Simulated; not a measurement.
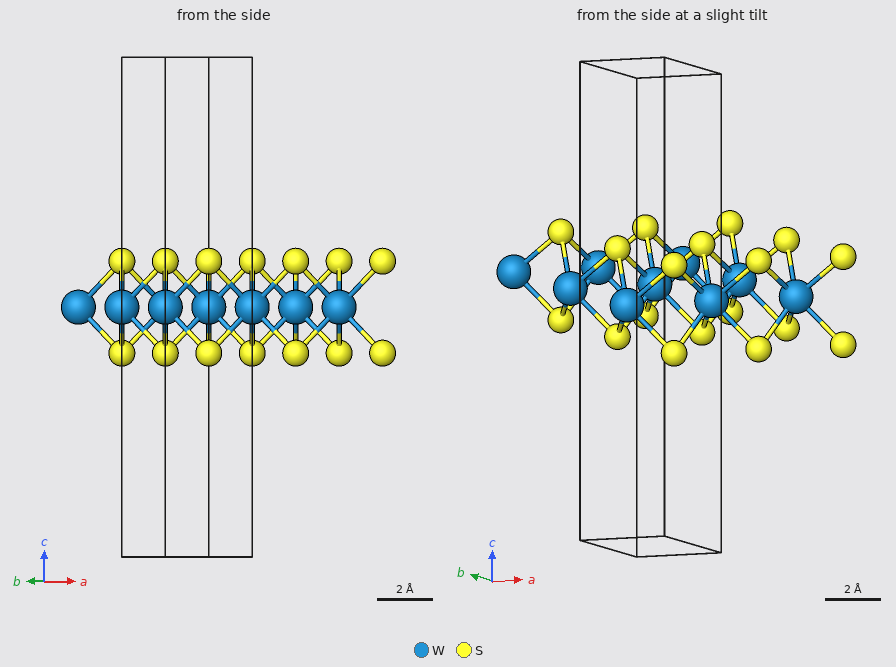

A ball-and-stick picture of a periodic sheet, seen from the side and from the side at a slight tilt. The surface normal points up in side views; the box is the simulation cell. 3×3 cells are drawn in the plane, with atoms at the edges repeated.

The cell holds 1 W, 2 S.

Question: What is exposed at the top and at the bottom?

Answer: The top face ends in S, the bottom face in S. The two faces are alike.

Question: What height do the atoms span?

Answer: About 3.4 Å from the lowest to the highest atom, with about 15 Å of vacuum to the next image.

Question: Write the layer sequence, upper face first.

Answer: Three planes: S / W / S.

Question: How do the atoms link up?

Answer: Each W atom is coordinated by six S in a trigonal prismatic arrangement at about 2.5 Å. Each S has three W in a trigonal pyramidal arrangement at about 2.5 Å. Not all metal-metal contacts are counted. The bonds build WS2 layers parallel to the surface.

Starting structure: a structure listed in the Materials Project. The cell was then strained or its atoms displaced on purpose. A calculation with the program used it as input.

At this level of theory the run's own cell isn't at rest (stretched, at -5 GPa and forces up to 2.2 eV/Å), so its distances can differ from those at equilibrium, the more so the softer the solid.

Run time: the PBEsol single point behind this (3 atoms in its input) took 19 s of wall time on one thread of Intel Xeon at 2.5 GHz (Skylake/Cascade Lake), with a peak memory of 0.42 GiB. Launch command: `dft run input.yaml --threads 1 --pin off --max-ram 2560MiB --backend cpu --events-out ev --progress --plain --runs-dir out`. The host was shared with other jobs. The program was a development build.
